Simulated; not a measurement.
**Zn_i (4-fold void) in ZnP2O6 (C2/c), charge +2**

Wanted: the geometry of Zn_i (4-fold void) at charge +2 in ZnP2O6 (C2/c), and the states that it brings. We take a cell of 72 host atoms with 1 Zn put in.

Main program and level: unnamed code; plane-wave PAW DFT, PBEsol and LDA; relaxation and single points of a defect supercell at fixed charge in a uniform background.

## Step 1: Set-up

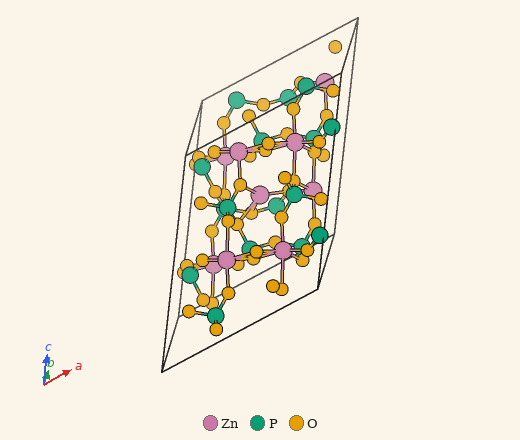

The cell as given, slightly off an axis (zinc pink, phosphorus teal, oxygen orange). Bonds to atoms that aren't drawn are left out.

The cell holds 73 atoms: 9 Zn, 16 P and 48 O. Cell: a = 10.196 Å, b = 9.464 Å, c = 13.214 Å, α = 50.2°, β = 61.9°, γ = 84.4°. It derives from ZnP2O6 (space group C2/c). Nearest the centre at fractional (0.968, 0.282, 0.218): Zn73 at 0.00 Å, O63 at 2.28 Å, O59 at 2.28 Å, O35 at 2.29 Å, O37 at 2.29 Å, O47 at 2.57 Å, O41 at 2.57 Å, P19 at 2.82 Å. The cell carries charge +2.

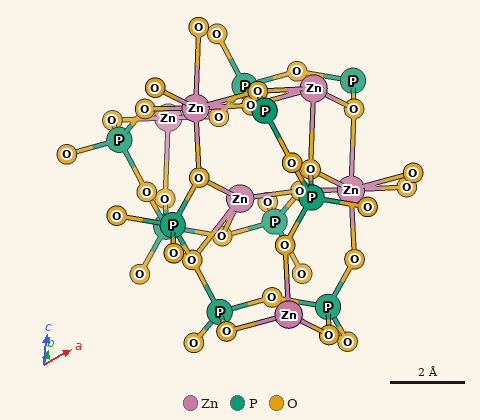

The atoms within 5 Å of the centre.

Known beforehand: the electronic dielectric constant, (2.92, 3.00, 2.95), and the static one, principal values (6.01, 7.97, 7.97), from a response run on this crystal (DFPT, PBEsol) at that run's own cell.

The cell's shortest repeat is 9.5 Å.

## Step 2: Geometry, PBEsol

Random displacements of about 0.05 Å break the site symmetry at the start, so that the relaxation can reach a distorted minimum if there is one. Forces are taken at one point at (¼, ¼, ¼). The cell holds 2 electrons fewer than the neutral one, with a uniform background that keeps it neutral on the whole.

Contents of qp2.relax/input.yaml:

```yaml
crystal:
  lattice:
    - [-1.57311879, 8.88955154, 4.73855647]
    - [8.20324943, 0.0, 4.7203215]
    - [9.77636822, 8.88955154, -0.01823498]
  atoms:
    - { symbol: Zn, position: [0.18413438, 0.06586562, 0.43413438] }
    - { symbol: Zn, position: [0.18413438, 0.06586562, 0.93413438] }
    - { symbol: Zn, position: [0.68413438, 0.56586562, 0.43413438] }
    - { symbol: Zn, position: [0.68413438, 0.56586562, 0.93413438] }
    - { symbol: Zn, position: [0.31586562, 0.43413438, 0.06586562] }
    - { symbol: Zn, position: [0.31586562, 0.43413438, 0.56586562] }
    - { symbol: Zn, position: [0.81586562, 0.93413438, 0.06586562] }
    - { symbol: Zn, position: [0.81586562, 0.93413438, 0.56586562] }
    - { symbol: P, position: [0.21996012, 0.02428816, 0.1899619] }
    - { symbol: P, position: [0.21996012, 0.02428816, 0.6899619] }
    - { symbol: P, position: [0.71996012, 0.52428816, 0.1899619] }
    - { symbol: P, position: [0.71996012, 0.52428816, 0.6899619] }
    - { symbol: P, position: [0.4399619, 0.81578982, 0.46996012] }
    - { symbol: P, position: [0.4399619, 0.81578982, 0.96996012] }
    - { symbol: P, position: [0.9399619, 0.31578982, 0.46996012] }
    - { symbol: P, position: [0.9399619, 0.31578982, 0.96996012] }
    - { symbol: P, position: [0.28003988, 0.47571184, 0.3100381] }
    - { symbol: P, position: [0.28003988, 0.47571184, 0.8100381] }
    - { symbol: P, position: [0.78003988, 0.97571184, 0.3100381] }
    - { symbol: P, position: [0.78003988, 0.97571184, 0.8100381] }
    - { symbol: P, position: [0.0600381, 0.68421018, 0.03003988] }
    - { symbol: P, position: [0.0600381, 0.68421018, 0.53003988] }
    - { symbol: P, position: [0.5600381, 0.18421018, 0.03003988] }
    - { symbol: P, position: [0.5600381, 0.18421018, 0.53003988] }
    - { symbol: O, position: [0.14922367, 0.0433204, 0.10707653] }
    - { symbol: O, position: [0.14922367, 0.0433204, 0.60707653] }
    - { symbol: O, position: [0.64922367, 0.5433204, 0.10707653] }
    - { symbol: O, position: [0.64922367, 0.5433204, 0.60707653] }
    - { symbol: O, position: [0.35707653, 0.95037941, 0.39922367] }
    - { symbol: O, position: [0.35707653, 0.95037941, 0.89922367] }
    - { symbol: O, position: [0.85707653, 0.45037941, 0.39922367] }
    - { symbol: O, position: [0.85707653, 0.45037941, 0.89922367] }
    - { symbol: O, position: [0.35077633, 0.4566796, 0.39292347] }
    - { symbol: O, position: [0.35077633, 0.4566796, 0.89292347] }
    - { symbol: O, position: [0.85077633, 0.9566796, 0.39292347] }
    - { symbol: O, position: [0.85077633, 0.9566796, 0.89292347] }
    - { symbol: O, position: [0.14292347, 0.54962059, 0.10077633] }
    - { symbol: O, position: [0.14292347, 0.54962059, 0.60077633] }
    - { symbol: O, position: [0.64292347, 0.04962059, 0.10077633] }
    - { symbol: O, position: [0.64292347, 0.04962059, 0.60077633] }
    - { symbol: O, position: [0.19737734, 0.14712822, 0.22947684] }
    - { symbol: O, position: [0.19737734, 0.14712822, 0.72947684] }
    - { symbol: O, position: [0.69737734, 0.64712822, 0.22947684] }
    - { symbol: O, position: [0.69737734, 0.64712822, 0.72947684] }
    - { symbol: O, position: [0.47947684, 0.6760176, 0.44737734] }
    - { symbol: O, position: [0.47947684, 0.6760176, 0.94737734] }
    - { symbol: O, position: [0.97947684, 0.1760176, 0.44737734] }
    - { symbol: O, position: [0.97947684, 0.1760176, 0.94737734] }
    - { symbol: O, position: [0.09663666, 0.44198595, 0.40989306] }
    - { symbol: O, position: [0.09663666, 0.44198595, 0.90989306] }
    - { symbol: O, position: [0.59663666, 0.94198595, 0.40989306] }
    - { symbol: O, position: [0.59663666, 0.94198595, 0.90989306] }
    - { symbol: O, position: [0.15989306, 0.80148433, 0.34663666] }
    - { symbol: O, position: [0.15989306, 0.80148433, 0.84663666] }
    - { symbol: O, position: [0.65989306, 0.30148433, 0.34663666] }
    - { symbol: O, position: [0.65989306, 0.30148433, 0.84663666] }
    - { symbol: O, position: [0.40336334, 0.05801405, 0.09010694] }
    - { symbol: O, position: [0.40336334, 0.05801405, 0.59010694] }
    - { symbol: O, position: [0.90336334, 0.55801405, 0.09010694] }
    - { symbol: O, position: [0.90336334, 0.55801405, 0.59010694] }
    - { symbol: O, position: [0.34010694, 0.69851567, 0.15336334] }
    - { symbol: O, position: [0.34010694, 0.69851567, 0.65336334] }
    - { symbol: O, position: [0.84010694, 0.19851567, 0.15336334] }
    - { symbol: O, position: [0.84010694, 0.19851567, 0.65336334] }
    - { symbol: O, position: [0.02052316, 0.8239824, 0.05262266] }
    - { symbol: O, position: [0.02052316, 0.8239824, 0.55262266] }
    - { symbol: O, position: [0.52052316, 0.3239824, 0.05262266] }
    - { symbol: O, position: [0.52052316, 0.3239824, 0.55262266] }
    - { symbol: O, position: [0.30262266, 0.35287178, 0.27052316] }
    - { symbol: O, position: [0.30262266, 0.35287178, 0.77052316] }
    - { symbol: O, position: [0.80262266, 0.85287178, 0.27052316] }
    - { symbol: O, position: [0.80262266, 0.85287178, 0.77052316] }
    - { symbol: Zn, position: [0.968488, 0.281512, 0.218488] }
  host:
    repeats: [1, 1, 1]
    atoms:
      - { symbol: Zn, position: [0.18413438, 0.06586562, 0.43413438] }
      - { symbol: Zn, position: [0.18413438, 0.06586562, 0.93413438] }
      # ... 70 more atoms of the perfect host
total_charge: 2
basis:
  ecutwfc: 420
  xc_grid: 2
hamiltonian:
  xc: pbesol
kpoints:
  mp_grid: { grid: [1, 1, 1], shift: [0.25, 0.25, 0.25] }
scf:
  occupations: { method: fixed }
  max_iter: 100
output:
  forces: true
  charged_corrections:
    epsilon: [2.92, 3.0, 2.95]
    static_epsilon: [[6.07, 0.0, -0.33], [0.0, 7.97, 0.0], [-0.33, 0.0, 7.91]]
    defect_position: [0.968488, 0.281512, 0.218488]
relax:
  f_tol: 0.02
  max_steps: 80
  random_displacement: { amplitude: 0.05, seed: 285 }
checkpoint:
  write: "../qp2.relax.run"
  compress: false
  write_wavefunctions: true
  write_every: 100000
```

Run with:

```
$ dft run input.yaml --threads 4 --pin off --max-ram 7536MiB --backend cpu --events-out ev --progress --plain --runs-dir out
```

Numbers of over 12 decimals in the logs are rounded to 6 here.

The program printed:

```text
[... repeated set-up lines and file paths are left out, and long positions are rounded to six places ...]
Engine: dft, x86_64-unknown-linux-gnu
Pseudopotentials: kind: paw
Pseudopotential: Zn, paw, valence charge 12, recommended cutoff 420 eV (normal), Zn.paw
Pseudopotential: P, paw, valence charge 5, recommended cutoff 420 eV (normal), P.paw
Pseudopotential: O, paw, valence charge 6, recommended cutoff 420 eV (normal), O.paw
Functional definition: PBEsol
  exchange = pbesol_x
  correlation = pbesol_c
Crystal: 73 atoms, lattice volume = 823.122 Å³
Basis set: ecut = 420 eV, 16069 PW (Γ), exchange–correlation on 144×128×180 points (8 copies of the dense FFT grid, shifted against one another)
Bands: 310, of which v1, the nominal top of the filled ones, is band 237 counted from 1 (236 counted from 0)
Symmetry: 1 space group operations
k-points: 1
Non-local potential: Zn, projectors of the file, l = 0: 2, l = 1: 2, l = 2: 3, l = 3: 1
Non-local potential: P, projectors of the file, l = 0: 2, l = 1: 2, l = 2: 2
Non-local potential: O, projectors of the file, l = 0: 2, l = 1: 2, l = 2: 1
PAW form: soft (Blöchl's): semilocal exchange-correlation on the pseudo side does not see the compensation charge
PAW frozen core: Zn, regenerated for the run's functional, and the local potential with it (the file was generated under x = pbe(κ = 0.804, μ = 0.219515), c = pbe(β = 0.066725))
PAW frozen core: P, regenerated for the run's functional, and the local potential with it (the file was generated under x = pbe(κ = 0.804, μ = 0.219515), c = pbe(β = 0.066725))
PAW frozen core: O, regenerated for the run's functional, and the local potential with it (the file was generated under x = pbe(κ = 0.804, μ = 0.219515), c = pbe(β = 0.066725))
PAW one-centre angular grid: Zn, 590 points (default); XC on 64 Gauss nodes
PAW one-centre angular grid: P, 110 points (default); XC on 64 Gauss nodes
PAW one-centre angular grid: O, 110 points (default); XC on 64 Gauss nodes
Initial density: superposition of atomic densities (neutral atoms scaled as one to the charged cell's electrons: chi_scale 0, normalization atom), corrected by the library's trained network
Initial wavefunctions: pseudopotential atomic-orbital guess
Functional: x = pbesol(κ = 0.804, μ = 0.123457), c = pbesol(β = 0.046)
SCF iter   1: F=—  HF=-68326.406343 eV  |F-HF|=—  |Δ(HF+E_count)|=         —  Δρ=1.19e-2  dr2=1.12e0  ethr=1.77e-3  ⟨swp⟩=6.0  Hψ=1091  notcnv=0  defer=71
preconditioner: auto → Resta (q_TF=auto, 2.489 Å⁻¹)  ε∞=4.1  [insulator: Δε(μ)=2.529 eV  Ē_g=15.957 eV  n_scr=208 (ndim 8)  ℏωp=28.2 eV  f_vac=0.093  ε∞_Penn≈4.1]
SCF iter   2: F=—  HF=-68326.091431 eV  |F-HF|=—  |Δ(HF+E_count)|=   3.15e-1  Δρ=3.82e-3  dr2=2.26e-1  ethr=2.36e-4  ⟨swp⟩=3.0  Hψ=449  notcnv=0  defer=71
SCF iter   3: F=—  HF=-68326.019424 eV  |F-HF|=—  |Δ(HF+E_count)|=   7.20e-2  Δρ=2.48e-3  dr2=7.22e-2  ethr=4.76e-5  ⟨swp⟩=4.0  Hψ=421  notcnv=0  defer=71
SCF iter   4: F=—  HF=-68325.998311 eV  |F-HF|=—  |Δ(HF+E_count)|=   2.11e-2  Δρ=1.15e-3  dr2=7.47e-3  ethr=1.52e-5  ⟨swp⟩=4.0  Hψ=498  notcnv=0  defer=71
SCF iter   5: F=—  HF=-68325.997562 eV  |F-HF|=—  |Δ(HF+E_count)|=   7.49e-4  Δρ=3.59e-4  dr2=1.07e-3  ethr=1.58e-6  ⟨swp⟩=3.0  Hψ=508  notcnv=0  defer=71
SCF iter   6: F=—  HF=-68325.997209 eV  |F-HF|=—  |Δ(HF+E_count)|=   3.53e-4  Δρ=1.44e-4  dr2=1.44e-4  ethr=2.26e-7  ⟨swp⟩=3.0  Hψ=537  notcnv=0  defer=71
SCF iter   7: F=—  HF=-68325.997216 eV  |F-HF|=—  |Δ(HF+E_count)|=   7.21e-6  Δρ=6.03e-5  dr2=2.63e-5  ethr=3.03e-8  ⟨swp⟩=2.0  Hψ=479  notcnv=0  defer=71
SCF iter   8: F=—  HF=-68325.997246 eV  |F-HF|=—  |Δ(HF+E_count)|=   2.97e-5  Δρ=3.96e-5  dr2=1.04e-5  ethr=2.11e-9  ⟨swp⟩=6.0  Hψ=1133  notcnv=0
SCF iter   9: F=-68325.997246 eV  HF=-68325.997245 eV  |F-HF|=4.75e-7  |Δ(HF+E_count)|=   1.06e-6  Δρ=1.33e-5  dr2=1.26e-6  ethr=2.11e-9  ⟨swp⟩=4.0  Hψ=957  notcnv=0
SCF 1 converged in 9 iterations: F = -68325.997246 eV  dr2 = 1.26e-6
  greatest PAW one-centre occupation: 0.993 electrons in one spin orbital (limit 2), on the Zn atom at site 4 (counted from 0), in its partial waves of l = 2
relax step   1: F+E_penalty+E_count = -68325.99724552 eV  Δ(F+E_penalty+E_count) = +0.000e0 eV  max|allowed force component| = 5.906e0 eV/Å  Δτ_max = 0.0000 Å  (9 SCF iters, dr2 threshold 1.00e-5 eV, accepted)
[... the SCF cycles and remarks between the steps are left out from here to the last step ...]
relax step   2: F+E_penalty+E_count = -68328.41521206 eV  Δ(F+E_penalty+E_count) = -2.418e0 eV  max|allowed force component| = 3.493e0 eV/Å  Δτ_max = 0.0829 Å  (7 SCF iters, dr2 threshold 1.00e-4 eV, accepted)
relax step   3: F+E_penalty+E_count = -68329.99445151 eV  Δ(F+E_penalty+E_count) = -1.579e0 eV  max|allowed force component| = 1.411e0 eV/Å  Δτ_max = 0.2000 Å  (7 SCF iters, dr2 threshold 1.00e-4 eV, accepted)
relax step   4: F+E_penalty+E_count = -68330.54934924 eV  Δ(F+E_penalty+E_count) = -5.549e-1 eV  max|allowed force component| = 7.104e-1 eV/Å  Δτ_max = 0.2000 Å  (7 SCF iters, dr2 threshold 1.00e-4 eV, accepted)
relax step   5: F+E_penalty+E_count = -68330.71257998 eV  Δ(F+E_penalty+E_count) = -1.632e-1 eV  max|allowed force component| = 3.778e-1 eV/Å  Δτ_max = 0.2000 Å  (7 SCF iters, dr2 threshold 8.24e-5 eV, accepted)
relax step   6: F+E_penalty+E_count = -68330.68747166 eV  Δ(F+E_penalty+E_count) = +2.511e-2 eV  max|allowed force component| = 4.466e-1 eV/Å  Δτ_max = 0.1339 Å  (7 SCF iters, dr2 threshold 3.62e-5 eV, rejected (line search))
relax step   7: F+E_penalty+E_count = -68330.76381400 eV  Δ(F+E_penalty+E_count) = -5.123e-2 eV  max|allowed force component| = 5.197e-2 eV/Å  Δτ_max = 0.0670 Å  (10 SCF iters, accepted)
SCF iter   1: F=—  HF=-68330.768304 eV  |F-HF|=—  |Δ(HF+E_count)|=         —  Δρ=1.46e-3  dr2=7.00e-3  ethr=2.88e-5  ⟨swp⟩=5.0  Hψ=623  notcnv=0  defer=71
SCF iter   2: F=—  HF=-68330.766487 eV  |F-HF|=—  |Δ(HF+E_count)|=   1.82e-3  Δρ=7.47e-4  dr2=1.88e-3  ethr=1.48e-6  ⟨swp⟩=2.0  Hψ=423  notcnv=0  defer=71
SCF iter   3: F=—  HF=-68330.765971 eV  |F-HF|=—  |Δ(HF+E_count)|=   5.16e-4  Δρ=1.74e-4  dr2=1.72e-4  ethr=3.96e-7  ⟨swp⟩=2.0  Hψ=424  notcnv=0  defer=71
SCF iter   4: F=—  HF=-68330.765951 eV  |F-HF|=—  |Δ(HF+E_count)|=   2.03e-5  Δρ=5.43e-5  dr2=1.76e-5  ethr=3.62e-8  ⟨swp⟩=3.0  Hψ=480  notcnv=0  defer=71
SCF iter   5: F=—  HF=-68330.765950 eV  |F-HF|=—  |Δ(HF+E_count)|=   4.68e-7  Δρ=2.35e-5  dr2=3.52e-6  ethr=3.70e-9  ⟨swp⟩=3.0  Hψ=505  notcnv=0  defer=71
SCF iter   6: F=—  HF=-68330.765949 eV  |F-HF|=—  |Δ(HF+E_count)|=   8.03e-7  Δρ=7.12e-6  dr2=4.51e-7  ethr=7.43e-10  ⟨swp⟩=2.0  Hψ=429  notcnv=0  defer=71
SCF iter   7: F=—  HF=-68330.765950 eV  |F-HF|=—  |Δ(HF+E_count)|=   2.43e-7  Δρ=3.61e-6  dr2=1.10e-7  ethr=2.11e-11  ⟨swp⟩=6.0  Hψ=1138  notcnv=0
SCF iter   8: F=-68330.765950 eV  HF=-68330.765950 eV  |F-HF|=9.14e-9  |Δ(HF+E_count)|=   4.84e-8  Δρ=1.33e-6  dr2=1.56e-8  ethr=2.11e-11  ⟨swp⟩=4.0  Hψ=942  notcnv=0
SCF 8 converged in 8 iterations: F = -68330.765950 eV  dr2 = 1.56e-8
relax step   8: F+E_penalty+E_count = -68330.76594960 eV  Δ(F+E_penalty+E_count) = -2.136e-3 eV  max|allowed force component| = 1.312e-2 eV/Å  Δτ_max = 0.0156 Å  (8 SCF iters, accepted)
NSCF: frozen V_eff on 1 k-points
the band table was solved once a step of the walk had ended and its energy, with any forces and stress, was formed, with the checks that follow a solve (1473 applications of the Hamiltonian). They found nothing against the state; [...]
SCF converged after 8 iterations
Free energy (F): -68330.765950 eV
Harris-Foulkes:  -68330.765950 eV  (|F-HF|=9.14e-9)
Internal energy: -68330.765950 eV  (E = F + TS)
E sigma→0 (E₀):  -68330.765950 eV
Fermi energy:    4.584743 eV
--- Per-component energies (eV) ---
  E_band       = -1035.272797
  E_kinetic    = 10900.215436
  E_local      = -39804.078017  (includes V_loc(G=0)·N_el)
  E_nonlocal   = 8422.810059
  E_hartree    = 15459.487552
  E_xc         = -5690.547670
  E_vxc        = -5927.560091  (∫ρ·V_xc dr)
  E_paw        = -32388.121611  (= ΣΔE_a)
  E_vpaw       = -5545.754309  (= ΣTr[D̂ρ^β])
  E_aug_tail   = 0.116454  (compensation charges beyond the density's cutoff)
  E_ewald      = -25240.255703
  E_core_change = 9.607551  (= ΣΔE_core)
  E_smearing   = -0.000000  (= −TS)
  E_closure    = -0.000000  (closes the sum)
  E_deformation_potential = 26.175613  (in the stress; not in F)
  Σ components = -68330.765950   (vs F -68330.765950, Δ=0.00e0)
--- Forces (eV/Å), atoms counted from 1 ---
  atom   1  Zn    -0.00173626    -0.01311493     0.00040681
  atom   2  Zn     0.00456210    -0.00420550    -0.00048318
  [... 16 atoms left out ...]
  atom  19  P     -0.00193221     0.00217513     0.00427992
  [... 1 atom left out ...]
  atom  21  P      0.00247710     0.00335460    -0.00667529
  [... 13 atoms left out ...]
  atom  35  O      0.00231642    -0.00359289    -0.00233588
  [... 1 atom left out ...]
  atom  37  O      0.00078690    -0.00327112     0.00485629
  [... 3 atoms left out ...]
  atom  41  O     -0.00164911     0.00160058     0.00041587
  [... 5 atoms left out ...]
  atom  47  O      0.00144853    -0.00164679     0.00177354
  [... 7 atoms left out ...]
  atom  55  O      0.00003445    -0.00249943     0.00099063
  [... 3 atoms left out ...]
  atom  59  O      0.00120119    -0.00245382    -0.00154038
  [... 3 atoms left out ...]
  atom  63  O     -0.00174782     0.00042651    -0.00363676
  [... 9 atoms left out ...]
  atom  73  Zn    -0.00196950    -0.00397252    -0.00232341
  max |Σ_I F_I| component: 4.03e-5 eV/Å
--- Charged-cell corrections in eV (Makov–Payne, q = +2.000 e, ε = [[6.070, 0.000, -0.330], [0.000, 7.970, 0.000], [-0.330, 0.000, 7.910]]) ---
  F (periodic)     = -68330.765950  (uncorrected; the corrections below are reported, never added to it)
  E_corr1          = +1.206293  (monopole, q²α_M/2ε̄L, of the cell on which ε is isotropic)
  F Makov-Payne    = -68329.559656  (F + E_corr1; no measured alignment; for a localised charge, not one spread in a band: unchecked)
  no potential alignment in this run, which stands beside a crystal: run the host's input off dft write-host-input, and read the two finished runs by dft place-levels (neither reads a slab, a wire or a sheet, whose cell leaves a vacuum)
--- Band table (eV) ---
  k-point 0: bands = ["-17.0754", "-16.9898", "-16.9449", "-16.8809", [... 302 left out ...] "15.6820", "15.7183", "15.7707", "15.8380"]
--- Relaxed structure (8 steps of the walk, 7 accepted, 0 SCFs on fresh bases) ---
  F+E_penalty+E_count = -68330.76594960 eV   max|allowed force component| = 1.312e-2 eV/Å
  atoms:
    - { symbol: Zn, position: [0.194821, 0.056639, 0.443592] }
    - { symbol: Zn, position: [0.187501, 0.066478, 0.928339] }
    [... 16 atoms left out ...]
    - { symbol: P, position: [0.778380, 0.992001, 0.302033] }
    [... 1 atom left out ...]
    - { symbol: P, position: [0.053337, 0.679225, 0.027145] }
    [... 13 atoms left out ...]
    - { symbol: O, position: [0.855353, 1.008335, 0.371678] }
    [... 1 atom left out ...]
    - { symbol: O, position: [0.122824, 0.516143, 0.104232] }
    [... 3 atoms left out ...]
    - { symbol: O, position: [0.196618, 0.156010, 0.217654] }
    [... 5 atoms left out ...]
    - { symbol: O, position: [0.968488, 0.181173, 0.445710] }
    [... 7 atoms left out ...]
    - { symbol: O, position: [0.662310, 0.304580, 0.346256] }
    [... 3 atoms left out ...]
    - { symbol: O, position: [0.894767, 0.563732, 0.082345] }
    [... 3 atoms left out ...]
    - { symbol: O, position: [0.833473, 0.210898, 0.143537] }
    [... 9 atoms left out ...]
    - { symbol: Zn, position: [1.006825, 0.244510, 0.255782] }
```

Wall time 1.9 min (4 threads of Intel Xeon Platinum 8259CL at 2.50GHz (Skylake/Cascade Lake), shared host); peak memory 1.8 GiB; 6.7 min of CPU time.

(Continued in part 2 of 2.)

[Logs are printed without paths, hosts, clocks, repeated set-up lines and the standing remarks that a program may print on its own settings, such as how far it seeks lower states.]

[Hosts, paths, dates, database ids (printed as entryN), source tags and the programs' standing remarks are cut or masked in the printed files.]

[A defect's name tells the site on which it was built; relaxed atoms can leave that site.]

[For some hosts the program warned that the k-mesh of the response run may be too coarse for force constants and the static dielectric constant; such warnings are not shown here.]
